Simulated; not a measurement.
# V_Al in Al2O3 (R-3c), charge −1

How does the lattice of Al2O3 (R-3c) respond to V_Al at charge −1, and which states lie at the filling edge? The model is a cell of 80 host atoms with 1 Al taken out.

Program: an electronic-structure code. Level of theory: plane-wave PAW DFT, PBEsol; relaxation and single points of a defect supercell at fixed charge in a uniform background. Results are calculated unless marked as measured.

### Step 1. The structure

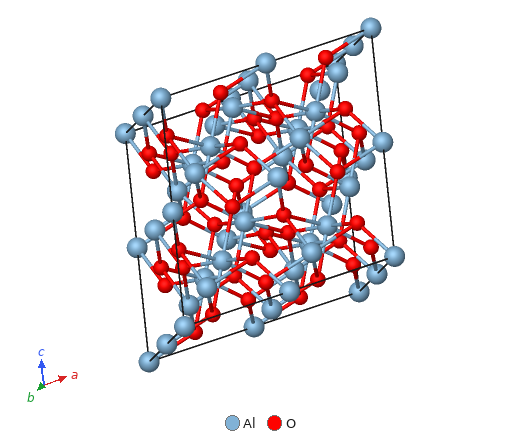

The starting structure, seen slightly off an axis (aluminium light blue, oxygen red). Bonds to atoms that aren't drawn are left out. Some periodic images of atoms are drawn too.

The cell holds 79 atoms: 31 Al and 48 O. Cell: a = 10.278 Å, b = 10.278 Å, c = 10.278 Å, α = 55.3°, β = 55.3°, γ = 55.3°. It derives from Al2O3 (space group R-3c). Nearest the centre at fractional (0.426, 0.426, 0.426): O19 at 1.86 Å, O48 at 1.86 Å, O25 at 1.86 Å, O46 at 1.97 Å, O17 at 1.97 Å, O24 at 1.97 Å, Al1 at 2.66 Å, Al62 at 2.80 Å. The cell carries charge −1.

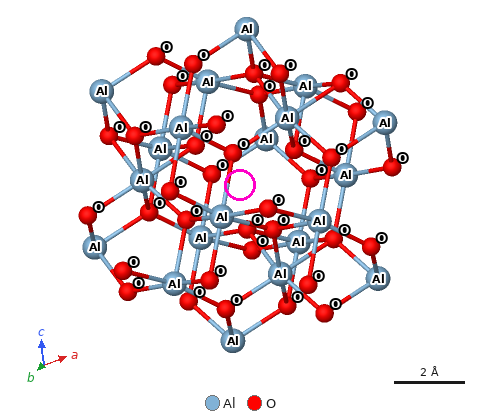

The atoms within 5 Å of the centre. A ring marks the centre wherever it is empty.

As a file:

```xyz
79
Lattice="4.7733 2.7559 8.6752 -4.7733 2.7559 8.6752 0.0000 -5.5117 8.6752" Properties=species:S:1:pos:R:3 pbc="T T T"
Al    0.0000    0.0000    8.4317
Al    0.0000    0.0000    1.9253
Al    0.0000    0.0000    4.5811
O     0.9268   -1.3779    5.4220
O     1.6567    0.1137    7.5908
O    -1.6567   -0.1137    5.4220
O     0.7299    1.4916    5.4220
O    -0.7299   -1.4916    7.5908
O    -0.9268    1.3779    7.5908
Al    0.0000   -2.7559   12.7694
Al    0.0000   -2.7559   15.4252
Al    0.0000   -2.7559    6.2629
Al    0.0000   -2.7559    8.9188
O     0.9268   -4.1338    9.7597
O     1.6567   -2.6422   11.9285
O    -1.6567   -2.8696    9.7597
O     0.7299   -1.2642    9.7597
O    -0.7299   -4.2475   11.9285
O    -0.9268   -1.3779   11.9285
Al   -2.3867    1.3779   12.7694
Al   -2.3867    1.3779   15.4252
Al   -2.3867    1.3779    6.2629
Al   -2.3867    1.3779    8.9188
O    -1.4598    0.0000    9.7597
O    -0.7299    1.4916   11.9285
O    -4.0434    1.2642    9.7597
O    -1.6567    2.8696    9.7597
O    -3.1166   -0.1137   11.9285
O    -3.3135    2.7559   11.9285
Al   -2.3867   -1.3779   17.1070
Al   -2.3867   -1.3779   19.7628
Al   -2.3867   -1.3779   10.6005
Al   -2.3867   -1.3779   13.2564
O    -1.4598   -2.7559   14.0973
O    -0.7299   -1.2642   16.2661
O    -4.0434   -1.4916   14.0973
O    -1.6567    0.1137   14.0973
O    -3.1166   -2.8696   16.2661
O    -3.3135    0.0000   16.2661
Al    2.3867    1.3779   12.7694
Al    2.3867    1.3779   15.4252
Al    2.3867    1.3779    6.2629
Al    2.3867    1.3779    8.9188
O     3.3135    0.0000    9.7597
O     4.0434    1.4916   11.9285
O     0.7299    1.2642    9.7597
O     3.1166    2.8696    9.7597
O     1.6567   -0.1137   11.9285
O     1.4598    2.7559   11.9285
Al    2.3867   -1.3779   17.1070
Al    2.3867   -1.3779   19.7628
Al    2.3867   -1.3779   10.6005
Al    2.3867   -1.3779   13.2564
O     3.3135   -2.7559   14.0973
O     4.0434   -1.2642   16.2661
O     0.7299   -1.4916   14.0973
O     3.1166    0.1137   14.0973
O     1.6567   -2.8696   16.2661
O     1.4598    0.0000   16.2661
Al    0.0000    2.7559   17.1070
Al    0.0000    2.7559   19.7628
Al    0.0000    2.7559   10.6005
Al    0.0000    2.7559   13.2564
O     0.9268    1.3779   14.0973
O     1.6567    2.8696   16.2661
O    -1.6567    2.6422   14.0973
O     0.7299    4.2475   14.0973
O    -0.7299    1.2642   16.2661
O    -0.9268    4.1338   16.2661
Al    0.0000    0.0000   21.4446
Al    0.0000    0.0000   24.1004
Al    0.0000    0.0000   14.9382
Al    0.0000    0.0000   17.5940
O     0.9268   -1.3779   18.4349
O     1.6567    0.1137   20.6037
O    -1.6567   -0.1137   18.4349
O     0.7299    1.4916   18.4349
O    -0.7299   -1.4916   20.6037
O    -0.9268    1.3779   20.6037
```

The host's dielectric constants go in as inputs: (3.29, 3.29, 3.26) for the electrons alone, (9.66, 9.66, 11.75) with the ions, from a response run on this crystal (DFPT, PBEsol) at that run's own cell.

The cell's shortest repeat is 9.5 Å.

### Step 2. Relaxation, PBEsol

Each atom starts 0.05 Å or so off its site in a random direction: a symmetric start keeps its symmetry, and would miss off-centre moves and Jahn–Teller distortions. Forces are taken at one point at (¼, ¼, ¼). The cell holds 1 electron more than the neutral one, with a uniform background that keeps it neutral on the whole.

qm1.relax/input.yaml reads:

```yaml
crystal:
  lattice:
    - [2.38665266, 1.37793456, 4.33762254]
    - [-2.38665266, 1.37793456, 4.33762254]
    - [0.0, -2.75586912, 4.33762254]
  atoms:
    - { symbol: Al, position: [0.6479532, 0.6479532, 0.6479532] }
    - { symbol: Al, position: [0.8520468, 0.8520468, 0.8520468] }
    - { symbol: Al, position: [0.1479532, 0.1479532, 0.1479532] }
    - { symbol: Al, position: [0.3520468, 0.3520468, 0.3520468] }
    - { symbol: O, position: [0.44416831, 0.05583169, 0.75] }
    - { symbol: O, position: [0.94416831, 0.25, 0.55583169] }
    - { symbol: O, position: [0.05583169, 0.75, 0.44416831] }
    - { symbol: O, position: [0.75, 0.44416831, 0.05583169] }
    - { symbol: O, position: [0.25, 0.55583169, 0.94416831] }
    - { symbol: O, position: [0.55583169, 0.94416831, 0.25] }
  supercell: [2, 2, 2]
  defects: [{ vacancy: 1 }]
total_charge: -1
basis:
  ecutwfc: 420
  xc_grid: 2
hamiltonian:
  xc: pbesol
  pseudopotentials: { kind: paw, paw: { folder: soft_1 }, xc_functional: pbe }
kpoints:
  mp_grid: { grid: [1, 1, 1], shift: [0.25, 0.25, 0.25] }
scf:
  occupations: { method: fixed }
  max_iter: 100
output:
  forces: true
  charged_corrections: { epsilon: [3.29, 3.29, 3.26], static_epsilon: [9.66, 9.66, 11.75] }
relax:
  f_tol: 0.02
  max_steps: 80
  random_displacement: { amplitude: 0.05, seed: 9088 }
checkpoint:
  write: "../qm1.relax.run"
  compress: false
  write_wavefunctions: true
  write_every: 100000
```

Launch:

```console
$ dft run input.yaml --threads 4 --pin off --max-ram 7536MiB --backend cpu --events-out ev --progress --plain --runs-dir out
```

Numbers of over 12 decimals in the logs are rounded to 6 here.

The program printed:

```text
[... repeated set-up lines and file paths are left out, and long positions are rounded to six places ...]
Engine: dft, x86_64-unknown-linux-gnu
Pseudopotentials: kind: paw
Pseudopotential: Al, paw, valence charge 3, recommended cutoff 420 eV (normal), soft_1/Al.paw
Pseudopotential: O, paw, valence charge 6, recommended cutoff 420 eV (normal), soft_1/O.paw
Functional definition: PBEsol
  exchange = pbesol_x
  correlation = pbesol_c
Crystal: 79 atoms, lattice volume = 684.717 Å³
Basis set: ecut = 420 eV, 13355 PW (Γ), exchange–correlation on 144×144×144 points (8 copies of the dense FFT grid, shifted against one another)
Bands: 270, of which v1, the nominal top of the filled ones, is band 191 counted from 1 (190 counted from 0)
Symmetry: 1 space group operations
k-points: 1
Non-local potential: Al, projectors of the file, l = 0: 2, l = 1: 2, l = 2: 1
Non-local potential: O, projectors of the file, l = 0: 2, l = 1: 2, l = 2: 1
PAW form: soft (Blöchl's): semilocal exchange-correlation on the pseudo side does not see the compensation charge
PAW frozen core: Al, regenerated for the run's functional, and the local potential with it (the file was generated under x = pbe(κ = 0.804, μ = 0.219515), c = pbe(β = 0.066725))
PAW frozen core: O, regenerated for the run's functional, and the local potential with it (the file was generated under x = pbe(κ = 0.804, μ = 0.219515), c = pbe(β = 0.066725))
PAW one-centre angular grid: Al, 110 points (default); XC on 64 Gauss nodes
PAW one-centre angular grid: O, 110 points (default); XC on 64 Gauss nodes
Initial density: superposition of atomic densities (chi_scale 0.1, normalization cell, long waves kept (reshape's long-wave potential 0.22 eV rms))
Initial wavefunctions: pseudopotential atomic-orbital guess
Functional: x = pbesol(κ = 0.804, μ = 0.123457), c = pbesol(β = 0.046)
SCF iter   1: F=—  HF=-43305.666699 eV  |F-HF|=—  |Δ(HF+E_count)|=         —  Δρ=1.15e-1  dr2=8.91e1  ethr=3.10e-3  ⟨swp⟩=5.0  Hψ=816  notcnv=0  defer=77
preconditioner: auto → Resta (q_TF=auto, 2.475 Å⁻¹)  ε∞=3.3  [insulator: Δε(μ)=0.144 eV  Ē_g=18.100 eV  n_scr=174 (ndim 8)  ℏωp=27.7 eV  f_vac=0.000  ε∞_Penn≈3.3]
SCF iter   2: F=—  HF=-43287.638537 eV  |F-HF|=—  |Δ(HF+E_count)|=    1.80e1  Δρ=6.45e-2  dr2=2.50e1  ethr=3.10e-3  ⟨swp⟩=3.0  Hψ=475  notcnv=0  defer=77
SCF iter   3: F=—  HF=-43285.920653 eV  |F-HF|=—  |Δ(HF+E_count)|=    1.72e0  Δρ=5.38e-2  dr2=1.91e1  ethr=3.10e-3  ⟨swp⟩=3.0  Hψ=397  notcnv=0  defer=77
SCF iter   4: F=—  HF=-43285.097145 eV  |F-HF|=—  |Δ(HF+E_count)|=   8.24e-1  Δρ=4.55e-2  dr2=1.54e1  ethr=3.10e-3  ⟨swp⟩=2.0  Hψ=428  notcnv=0  defer=77
SCF iter   5: F=—  HF=-43283.731580 eV  |F-HF|=—  |Δ(HF+E_count)|=    1.37e0  Δρ=4.53e-2  dr2=1.76e1  ethr=3.10e-3  ⟨swp⟩=2.0  Hψ=346  notcnv=0  defer=77
SCF iter   6: F=—  HF=-43284.175147 eV  |F-HF|=—  |Δ(HF+E_count)|=   4.44e-1  Δρ=4.02e-2  dr2=1.34e1  ethr=3.10e-3  ⟨swp⟩=2.0  Hψ=289  notcnv=0  defer=77
SCF iter   7: F=—  HF=-43284.228037 eV  |F-HF|=—  |Δ(HF+E_count)|=   5.29e-2  Δρ=4.33e-2  dr2=1.57e1  ethr=3.10e-3  ⟨swp⟩=2.0  Hψ=345  notcnv=0  defer=77
SCF iter   8: F=—  HF=-43283.668970 eV  |F-HF|=—  |Δ(HF+E_count)|=   5.59e-1  Δρ=3.99e-2  dr2=1.35e1  ethr=3.10e-3  ⟨swp⟩=2.0  Hψ=282  notcnv=0  defer=76
SCF iter   9: F=—  HF=-43283.795216 eV  |F-HF|=—  |Δ(HF+E_count)|=   1.26e-1  Δρ=4.36e-2  dr2=1.73e1  ethr=3.10e-3  ⟨swp⟩=2.0  Hψ=197  notcnv=0  defer=75
SCF iter  10: F=—  HF=-43283.713636 eV  |F-HF|=—  |Δ(HF+E_count)|=   8.16e-2  Δρ=3.94e-2  dr2=1.35e1  ethr=3.10e-3  ⟨swp⟩=2.0  Hψ=198  notcnv=0  defer=75
SCF iter  11: F=—  HF=-43283.503727 eV  |F-HF|=—  |Δ(HF+E_count)|=   2.10e-1  Δρ=3.35e-2  dr2=1.04e1  ethr=3.10e-3  ⟨swp⟩=1.0  Hψ=278  notcnv=0  defer=75
SCF iter  12: F=—  HF=-43283.164156 eV  |F-HF|=—  |Δ(HF+E_count)|=   3.40e-1  Δρ=2.84e-2  dr2=7.67e0  ethr=2.74e-3  ⟨swp⟩=1.0  Hψ=195  notcnv=0  defer=75
SCF iter  13: F=—  HF=-43282.999060 eV  |F-HF|=—  |Δ(HF+E_count)|=   1.65e-1  Δρ=1.77e-2  dr2=2.52e0  ethr=2.01e-3  ⟨swp⟩=1.0  Hψ=195  notcnv=0  defer=75
SCF iter  14: F=—  HF=-43282.870959 eV  |F-HF|=—  |Δ(HF+E_count)|=   1.28e-1  Δρ=8.02e-3  dr2=5.32e-1  ethr=6.59e-4  ⟨swp⟩=2.0  Hψ=279  notcnv=0  defer=76
SCF iter  15: F=—  HF=-43282.859940 eV  |F-HF|=—  |Δ(HF+E_count)|=   1.10e-2  Δρ=9.27e-3  dr2=6.81e-1  ethr=1.39e-4  ⟨swp⟩=2.0  Hψ=196  notcnv=0  defer=76
SCF iter  16: F=—  HF=-43282.982691 eV  |F-HF|=—  |Δ(HF+E_count)|=   1.23e-1  Δρ=3.23e-2  dr2=9.15e0  ethr=1.39e-4  ⟨swp⟩=2.0  Hψ=197  notcnv=0  defer=77  recentre
SCF iter  17: F=—  HF=-43282.844874 eV  |F-HF|=—  |Δ(HF+E_count)|=   1.38e-1  Δρ=5.55e-3  dr2=2.44e-1  ethr=1.39e-4  ⟨swp⟩=2.0  Hψ=199  notcnv=0  defer=77
SCF iter  18: F=—  HF=-43282.840237 eV  |F-HF|=—  |Δ(HF+E_count)|=   4.64e-3  Δρ=2.54e-3  dr2=5.06e-2  ethr=6.38e-5  ⟨swp⟩=1.0  Hψ=195  notcnv=0  defer=75
SCF iter  19: F=—  HF=-43282.843253 eV  |F-HF|=—  |Δ(HF+E_count)|=   3.02e-3  Δρ=5.12e-3  dr2=2.02e-1  ethr=1.32e-5  ⟨swp⟩=2.0  Hψ=200  notcnv=0  defer=77  recentre
SCF iter  20: F=—  HF=-43282.839820 eV  |F-HF|=—  |Δ(HF+E_count)|=   3.43e-3  Δρ=3.28e-3  dr2=8.40e-2  ethr=1.32e-5  ⟨swp⟩=2.0  Hψ=196  notcnv=0  defer=76
SCF iter  21: F=—  HF=-43282.838553 eV  |F-HF|=—  |Δ(HF+E_count)|=   1.27e-3  Δρ=1.11e-3  dr2=1.08e-2  ethr=1.32e-5  ⟨swp⟩=1.0  Hψ=195  notcnv=0  defer=75
SCF iter  22: F=—  HF=-43282.838455 eV  |F-HF|=—  |Δ(HF+E_count)|=   9.85e-5  Δρ=7.04e-4  dr2=4.54e-3  ethr=2.82e-6  ⟨swp⟩=1.0  Hψ=195  notcnv=0  defer=75
SCF iter  23: F=—  HF=-43282.838886 eV  |F-HF|=—  |Δ(HF+E_count)|=   4.31e-4  Δρ=6.09e-4  dr2=3.45e-3  ethr=1.19e-6  ⟨swp⟩=1.0  Hψ=270  notcnv=0  defer=75
SCF iter  24: F=—  HF=-43282.838878 eV  |F-HF|=—  |Δ(HF+E_count)|=   7.42e-6  Δρ=8.13e-4  dr2=5.79e-3  ethr=9.03e-7  ⟨swp⟩=1.0  Hψ=195  notcnv=0  defer=75
SCF iter  25: F=—  HF=-43282.838788 eV  |F-HF|=—  |Δ(HF+E_count)|=   9.03e-5  Δρ=4.35e-4  dr2=1.58e-3  ethr=9.03e-7  ⟨swp⟩=1.0  Hψ=195  notcnv=0  defer=75
SCF iter  26: F=—  HF=-43282.838760 eV  |F-HF|=—  |Δ(HF+E_count)|=   2.83e-5  Δρ=8.00e-5  dr2=5.23e-5  ethr=4.13e-7  ⟨swp⟩=1.0  Hψ=195  notcnv=0  defer=75
SCF iter  27: F=—  HF=-43282.838759 eV  |F-HF|=—  |Δ(HF+E_count)|=   7.98e-7  Δρ=5.82e-5  dr2=2.68e-5  ethr=1.37e-8  ⟨swp⟩=2.0  Hψ=214  notcnv=0  defer=75
SCF iter  28: F=-43282.838755 eV  HF=-43282.838758 eV  |F-HF|=2.97e-6  |Δ(HF+E_count)|=   5.48e-7  Δρ=2.17e-5  dr2=3.54e-6  ethr=2.62e-9  ⟨swp⟩=2.0  Hψ=709  notcnv=0
SCF 1 converged in 28 iterations: F = -43282.838755 eV  dr2 = 3.54e-6
  greatest PAW one-centre occupation: 0.862 electrons in one spin orbital (limit 2), on the O atom at site 24 (counted from 0), in its partial waves of l = 0
relax step   1: F+E_penalty+E_count = -43282.83875550 eV  Δ(F+E_penalty+E_count) = +0.000e0 eV  max|allowed force component| = 3.529e0 eV/Å  Δτ_max = 0.0000 Å  (28 SCF iters, dr2 threshold 1.00e-5 eV, accepted)
[... the SCF cycles and remarks between the steps are left out from here to the last step ...]
relax step   2: F+E_penalty+E_count = -43284.95099620 eV  Δ(F+E_penalty+E_count) = -2.112e0 eV  max|allowed force component| = 2.696e0 eV/Å  Δτ_max = 0.1074 Å  (19 SCF iters, dr2 threshold 1.00e-4 eV, accepted)
relax step   3: F+E_penalty+E_count = -43286.22149626 eV  Δ(F+E_penalty+E_count) = -1.271e0 eV  max|allowed force component| = 2.337e-1 eV/Å  Δτ_max = 0.1554 Å  (20 SCF iters, dr2 threshold 1.00e-4 eV, accepted)
relax step   4: F+E_penalty+E_count = -43286.24716487 eV  Δ(F+E_penalty+E_count) = -2.567e-2 eV  max|allowed force component| = 8.959e-2 eV/Å  Δτ_max = 0.0234 Å  (16 SCF iters, dr2 threshold 3.41e-6 eV, accepted)
relax step   5: F+E_penalty+E_count = -43286.24931176 eV  Δ(F+E_penalty+E_count) = -2.147e-3 eV  max|allowed force component| = 5.356e-2 eV/Å  Δτ_max = 0.0113 Å  (16 SCF iters, dr2 threshold 5.02e-7 eV, accepted)
relax step   6: F+E_penalty+E_count = -43286.25053562 eV  Δ(F+E_penalty+E_count) = -1.224e-3 eV  max|allowed force component| = 6.529e-3 eV/Å  Δτ_max = 0.0047 Å  (11 SCF iters, dr2 threshold 4.22e-7 eV, accepted)
iter 1 solved again at ethr=2.47e-11 eV; its pass at ethr=3.10e-3 eV (dr2=9.44e-8 eV) is discarded
SCF iter   1: F=—  HF=-43286.250532 eV  |F-HF|=—  |Δ(HF+E_count)|=         —  Δρ=4.10e-6  dr2=9.43e-8  ethr=2.47e-11  ⟨swp⟩=1.0  Hψ=614  notcnv=0  defer=75
SCF iter   2: F=—  HF=-43286.250536 eV  |F-HF|=—  |Δ(HF+E_count)|=   3.44e-6  Δρ=2.35e-5  dr2=5.06e-6  ethr=2.47e-11  ⟨swp⟩=4.0  Hψ=655  notcnv=0
SCF iter   3: F=—  HF=-43286.250536 eV  |F-HF|=—  |Δ(HF+E_count)|=   4.29e-8  Δρ=2.92e-5  dr2=7.72e-6  ethr=2.47e-11  ⟨swp⟩=3.0  Hψ=344  notcnv=0  defer=75
SCF iter   4: F=—  HF=-43286.250536 eV  |F-HF|=—  |Δ(HF+E_count)|=   1.04e-7  Δρ=9.35e-6  dr2=8.07e-7  ethr=2.47e-11  ⟨swp⟩=2.0  Hψ=343  notcnv=0  defer=75
SCF iter   5: F=-43286.250536 eV  HF=-43286.250536 eV  |F-HF|=2.80e-8  |Δ(HF+E_count)|=   2.28e-8  Δρ=1.95e-6  dr2=3.48e-8  ethr=2.47e-11  ⟨swp⟩=2.0  Hψ=631  notcnv=0
SCF 7 converged in 5 iterations: F = -43286.250536 eV  dr2 = 3.48e-8
relax step   7: F+E_penalty+E_count = -43286.25053564 eV  Δ(F+E_penalty+E_count) = -1.554e-8 eV  max|allowed force component| = 6.527e-3 eV/Å  Δτ_max = 0.0000 Å  (5 SCF iters, accepted)
NSCF: frozen V_eff on 1 k-points
the band table was solved once a step of the walk had ended and its energy, with any forces and stress, was formed, with the checks that follow a solve (1405 applications of the Hamiltonian). They found nothing against the state; [...]
SCF converged after 5 iterations
Free energy (F): -43286.250536 eV
Harris-Foulkes:  -43286.250536 eV  (|F-HF|=2.80e-8)
Internal energy: -43286.250536 eV  (E = F + TS)
E sigma→0 (E₀):  -43286.250536 eV
Fermi energy:    7.477523 eV
--- Per-component energies (eV) ---
  E_band       = 344.674646
  E_kinetic    = 9070.628565
  E_local      = -15936.976734  (includes V_loc(G=0)·N_el)
  E_nonlocal   = 2823.897642
  E_hartree    = 5998.669383
  E_xc         = -4645.341275
  E_vxc        = -5388.073238  (∫ρ·V_xc dr)
  E_paw        = -21722.555882  (= ΣΔE_a)
  E_vpaw       = -2222.178844  (= ΣTr[D̂ρ^β])
  E_aug_tail   = 0.037985  (compensation charges beyond the density's cutoff)
  E_ewald      = -18876.897350
  E_core_change = 2.287131  (= ΣΔE_core)
  E_smearing   = -0.000000  (= −TS)
  E_closure    = 0.000000  (closes the sum)
  E_deformation_potential = -18.194722  (in the stress; not in F)
  Σ components = -43286.250536   (vs F -43286.250536, Δ=0.00e0)
--- Forces (eV/Å), atoms counted from 1 ---
  atom   1  Al     0.00135166    -0.00017368     0.00641137
  atom   2  Al    -0.00207198     0.00041339    -0.00242512
  [... 14 atoms left out ...]
  atom  17  O     -0.00241964     0.00022798     0.00035139
  [... 1 atom left out ...]
  atom  19  O      0.00156757     0.00095296     0.00219402
  [... 4 atoms left out ...]
  atom  24  O     -0.00113872    -0.00164528     0.00365954
  atom  25  O     -0.00262718    -0.00229008     0.00176601
  [... 6 atoms left out ...]
  atom  32  Al    -0.00244958    -0.00049068    -0.00485786
  [... 13 atoms left out ...]
  atom  46  O     -0.00067134     0.00063854     0.00086408
  [... 1 atom left out ...]
  atom  48  O      0.00084376     0.00098709     0.00054790
  [... 3 atoms left out ...]
  atom  52  Al     0.00477427     0.00040503     0.00406685
  [... 9 atoms left out ...]
  atom  62  Al    -0.00030233     0.00109860    -0.00262175
  [... 17 atoms left out ...]
  max |Σ_I F_I| component: 3.91e-5 eV/Å
--- Charged-cell corrections in eV (Makov–Payne, q = -1.000 e, ε = [9.660, 9.660, 11.750]) ---
  F (periodic)     = -43286.250536  (uncorrected; the corrections below are reported, never added to it)
  E_corr1          = +0.228800  (monopole, q²α_M/2ε̄L, of the cell on which ε is isotropic)
  F Makov-Payne    = -43286.021736  (F + E_corr1; no measured alignment; for a localised charge, not one spread in a band: unchecked)
  no potential alignment in this run, which stands beside a crystal: run the host's input off dft write-host-input, and read the two finished runs by dft place-levels (neither reads a slab, a wire or a sheet, whose cell leaves a vacuum)
--- Band table (eV) ---
  k-point 0: bands = ["-11.8690", "-11.3400", "-10.9399", "-10.9183", [... 262 left out ...] "20.2481", "20.2962", "20.3484", "20.4082"]
--- Relaxed structure (7 steps of the walk, 7 accepted, 0 SCFs on fresh bases) ---
  F+E_penalty+E_count = -43286.25053564 eV   max|allowed force component| = 6.527e-3 eV/Å
  atoms:
    - { symbol: Al, position: [0.329469, 0.330310, 0.329859] }
    - { symbol: Al, position: [0.073705, 0.074502, 0.074084] }
    [... 14 atoms left out ...]
    - { symbol: O, position: [0.369629, 0.209249, 0.532298] }
    [... 1 atom left out ...]
    - { symbol: O, position: [0.260960, 0.476462, 0.641665] }
    [... 4 atoms left out ...]
    - { symbol: O, position: [0.208430, 0.532730, 0.370017] }
    - { symbol: O, position: [0.475662, 0.642079, 0.261345] }
    [... 6 atoms left out ...]
    - { symbol: Al, position: [0.087755, 0.568855, 0.565937] }
    [... 13 atoms left out ...]
    - { symbol: O, position: [0.531917, 0.370446, 0.208839] }
    [... 1 atom left out ...]
    - { symbol: O, position: [0.641258, 0.261787, 0.476039] }
    [... 3 atoms left out ...]
    - { symbol: Al, position: [0.565500, 0.088555, 0.568431] }
    [... 9 atoms left out ...]
    - { symbol: Al, position: [0.568049, 0.566359, 0.088113] }
    [... 17 atoms left out ...]
```

Run time: 74 s. Hardware: 4 threads of Intel Xeon Platinum 8259CL at 2.50GHz (Skylake/Cascade Lake), shared host; peak memory 1.4 GiB.

(Part 1 of 2 ends here.)

[Logs are printed without paths, hosts, clocks, repeated set-up lines and the standing remarks that a program may print on its own settings, such as how far it seeks lower states.]

[Hosts, paths, dates, database ids (printed as entryN), source tags and the programs' standing remarks are cut or masked in the printed files.]

[A defect's name tells the site on which it was built; relaxed atoms can leave that site.]

[For some hosts the program warned that the k-mesh of the response run may be too coarse for force constants and the static dielectric constant; such warnings are not shown here.]
